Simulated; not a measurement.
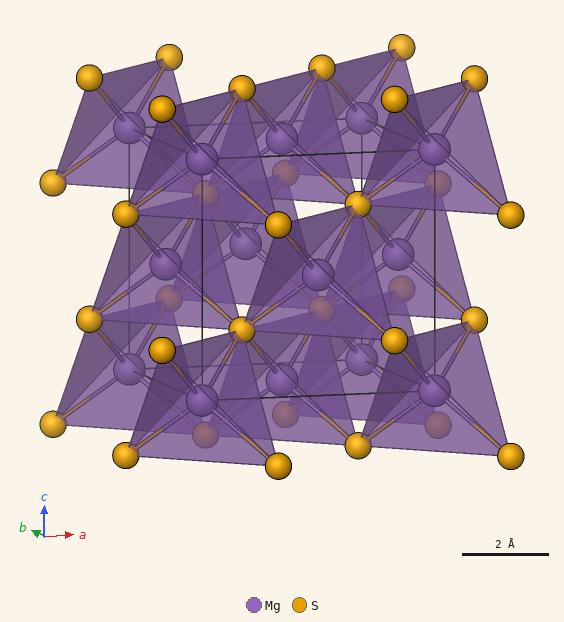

The input geometry (polyhedral view of the cell 4 times as large as that of the calculation, set on its symmetry axes, seen slightly off an axis; polyhedra are completed across the faces of the cell).

# Single-point calculation, with input and output: MgS

- system: MgS (F-43m, 2 atoms in the cell)
- method: DFT PBE, scalar-relativistic, plane waves, PAW, no spin polarisation

The structure derives from a Materials Project entry. It belongs to a series of runs on one base structure; here: as before, with the keys of group sym set back to the reference's.

## Input file
```yaml
crystal:
  lattice:
    - [0.0, 2.8331200468, 2.8331200468]
    - [2.8331200468, 0.0, 2.8331200468]
    - [2.8331200468, 2.8331200468, 0.0]
  atoms:
    - { symbol: Mg, position: [0.0, 0.0, 0.0] }
    - { symbol: S, position: [0.75, 0.75, 0.75] }
basis:
  ecutwfc: 420
kpoints:
  mp_grid: { grid: [4, 4, 4], shift: [0.5, 0.5, 0] }
hamiltonian:
  xc: pbe
scf:
  occupations: { method: gaussian, width: 0.1 }
output:
  forces: true
  stress: true
  eigenvalues: true
```

Machine: 1 thread of an x86-64 CPU, shared host.

Run as:
```bash
dft run input.yaml --threads 1 --pin off --max-ram 1331MiB --backend cpu --events-out ev --progress --plain --runs-dir out
```

## The program's output
```
Warning: crystal.symmetry: narrowed to the stabiliser of the k-point mesh — unitary ops 24 → 8; excluded 16 operations that carry a point of the 4×4×4 mesh (shift [0.5, 0.5, 0]) off the mesh (the run samples exactly the mesh kpoints.mp_grid names, as under crystal.symmetry.detect: false, and its converged state has the mesh's symmetry, not the crystal's; ε∞, the Born charges and the force constants of a linear response (`dielectric:` by the response, `phonons.method: dfpt`) are averaged over those of the crystal's operations that the state keeps within a tolerance, where `mesh_tensors`, `unaveraged_element` or `gamma_mean_max_change_ev_ang2` stands beside them; a row that `dielectric.field_direction` solves alone is averaged likewise, with nothing beside; a Γ-centred mesh of equal divisions is mapped onto itself by every operation and keeps the whole group, as does a half-shifted one under kpoints.further_shifts: images)
Engine: dft, x86_64-unknown-linux-gnu
Pseudopotentials: kind: paw
Pseudopotential: Mg, paw, valence charge 10, recommended cutoff 420 eV (normal), Mg.paw
Pseudopotential: S, paw, valence charge 6, recommended cutoff 420 eV (normal), S.paw
Functional definition: PBE
  parameter kappa = 0.804
  parameter beta = 0.06672455060314922
  exchange = pbe_x(kappa = kappa, mu = beta*pi^2/3)
  correlation = pbe_c(beta = beta)
Crystal: 2 atoms, lattice volume = 45.480 Å³
Basis set: ecut = 420 eV, 893 PW (Γ), exchange–correlation on 54×54×54 points (8 copies of the dense FFT grid, shifted against one another)
Bands: 12, of which v1, the nominal top of the filled ones, is band 8 counted from 1 (7 counted from 0)
Symmetry: 8 space group operations
k-points: 11 of 64 (time reversal used)
Non-local potential: Mg, projectors of the file, l = 0: 3, l = 1: 2, l = 2: 1
Non-local potential: S, projectors of the file, l = 0: 2, l = 1: 2, l = 2: 2
PAW form: soft (Blöchl's): semilocal exchange-correlation on the pseudo side does not see the compensation charge
PAW one-centre angular grid: Mg, 110 points (default); XC on 64 Gauss nodes
PAW one-centre angular grid: S, 110 points (default); XC on 64 Gauss nodes
Initial density: superposition of atomic densities (neutral atoms: chi_scale 0, normalization atom), corrected by the library's trained network
Initial wavefunctions: pseudopotential atomic-orbital guess
Functional: x = pbe(κ = 0.804, μ = 0.2195149727645171), c = pbe(β = 0.06672455060314922)
SCF iter   1: F=—  HF=-2828.723978 eV  |F-HF|=—  |Δ(HF+E_count)|=         —  Δρ=5.73e-4  dr2=1.13e-4  ethr=1.77e-3  ⟨swp⟩=6.1  Hψ=809  notcnv=0
preconditioner: auto → none  [insulator: Δε(μ)=4.380 eV  Ē_g=11.142 eV  σ=0.100 eV  W_gap=1.00  n_scr=14 (ndim 8)  ℏωp=15.6 eV  f_vac=0.016  D(μ)=0.00/eV (n_scr^D=0)  ε∞_Penn≈3.0]
SCF iter   2: F=—  HF=-2828.723277 eV  |F-HF|=—  |Δ(HF+E_count)|=   7.01e-4  Δρ=3.27e-4  dr2=5.96e-5  ethr=7.05e-7  ⟨swp⟩=2.9  Hψ=318  notcnv=0
SCF iter   3: F=—  HF=-2828.723302 eV  |F-HF|=—  |Δ(HF+E_count)|=   2.50e-5  Δρ=1.32e-4  dr2=5.06e-6  ethr=3.72e-7  ⟨swp⟩=2.0  Hψ=173  notcnv=0
SCF iter   4: F=—  HF=-2828.723313 eV  |F-HF|=—  |Δ(HF+E_count)|=   1.05e-5  Δρ=5.18e-5  dr2=9.18e-7  ethr=3.16e-8  ⟨swp⟩=2.2  Hψ=181  notcnv=0
iter 5 did not close the SCF: its close was put off for the readings that it lacked (scf_convergence_deferred on its scf_iter line)
SCF iter   5: F=-2828.723317 eV  HF=-2828.723317 eV  |F-HF|=9.13e-9  |Δ(HF+E_count)|=   4.02e-6  Δρ=1.18e-5  dr2=7.68e-8  ethr=5.74e-9  ⟨swp⟩=2.0  Hψ=176  notcnv=0
SCF iter   6: F=-2828.723317 eV  HF=-2828.723317 eV  |F-HF|=7.72e-9  |Δ(HF+E_count)|=   4.26e-8  Δρ=5.06e-6  dr2=1.32e-8  ethr=4.80e-10  ⟨swp⟩=3.5  Hψ=565  notcnv=0
SCF 1 converged in 6 iterations: F = -2828.723317 eV  dr2 = 1.32e-8
  greatest PAW one-centre occupation: 1.000 electrons in one spin orbital (limit 2), on the Mg atom at site 0 (counted from 0), in its partial waves of l = 0
SCF converged after 6 iterations
Free energy (F): -2828.723317 eV
Harris-Foulkes:  -2828.723317 eV  (|F-HF|=7.72e-9)
Internal energy: -2828.723317 eV  (E = F + TS)
E sigma→0 (E₀):  -2828.723317 eV
Fermi energy:    5.250859 eV
--- Per-component energies (eV) ---
  E_band       = -370.231323
  E_kinetic    = 184.021273
  E_local      = -1884.999993  (includes V_loc(G=0)·N_el)
  E_nonlocal   = 123.597169
  E_hartree    = 683.054369
  E_xc         = -127.067067
  E_vxc        = -126.061139  (∫ρ·V_xc dr)
  E_paw        = -892.746918  (= ΣΔE_a)
  E_vpaw       = -32.896891  (= ΣTr[D̂ρ^β])
  E_aug_tail   = -0.000003  (compensation charges beyond the density's cutoff)
  E_ewald      = -914.582148
  E_smearing   = -0.000000  (= −TS)
  E_closure    = 0.000000  (closes the sum)
  Σ components = -2828.723317   (vs F -2828.723317, Δ=0.00e0)
--- Forces (eV/Å), atoms counted from 1 ---
  atom   1  Mg    -0.00000000    -0.00000000     0.00000000
  atom   2  S      0.00000000    -0.00000000    -0.00000000
  max |Σ_I F_I| component: 6.25e-17 eV/Å
--- Stress (GPa, compression-positive) ---
        0.999185      -0.000000       0.000000
       -0.000000       0.999185       0.000000
        0.000000       0.000000       0.739855
  P = ⅓ Tr σ = 0.9127 GPa (9.127 kbar)
--- Band table (eV; the first three rows and the last of 11) ---
  k-point 0: bands = ["-70.6635", "-37.4190", "-37.4177", "-37.4177", "-8.0345", "2.4315", "2.9297", "2.9297", "7.4431", "10.5004", "11.4574", "11.4574"]
  k-point 1: bands = ["-70.6635", "-37.4189", "-37.4183", "-37.4176", "-7.9294", "1.8188", "2.7172", "3.0570", "7.9792", "10.5803", "11.3175", "11.4273"]
  k-point 2: bands = ["-70.6634", "-37.4203", "-37.4188", "-37.4179", "-7.4790", "0.2651", "2.3263", "2.7749", "8.7963", "10.0809", "11.1084", "11.8227"]
  k-point 10: bands = ["-70.6634", "-37.4208", "-37.4190", "-37.4183", "-7.2632", "0.6365", "1.2504", "2.3037", "7.9462", "10.0736", "12.6539", "13.2415"]
```

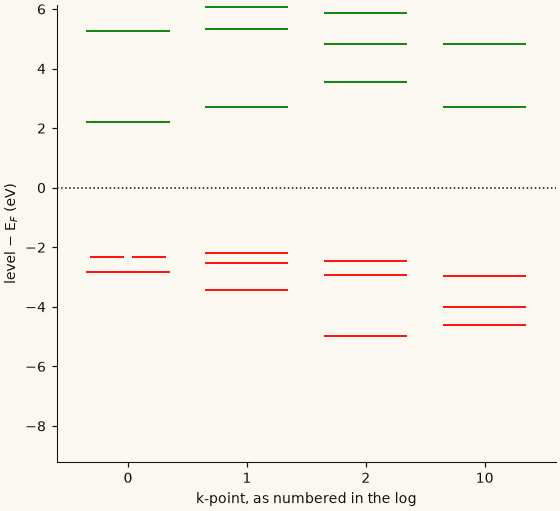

Kohn–Sham levels near the Fermi level (dotted) at the few k-points that the log prints; levels within 0.02 eV of each other stand side by side. Among these points the highest filled and lowest empty levels are 4.39 eV apart, which is the gap on the mesh.

## Summary

```csv
quantity,value
outcome,converged
space group (tolerance 0.01 Å),F-43m (216)
electrons treated,16
free energy,−2828.7233 eV
Fermi energy,5.251 eV
gap on the k-point mesh,4.39 eV
pressure,0.91 GPa
largest force (length of the vector),under 0.001 eV/Å
wall time,1.8 s
peak memory,0.28 GiB
```

## Remarks

Warnings of the run: the k-point mesh lowers the symmetry that the run can use.
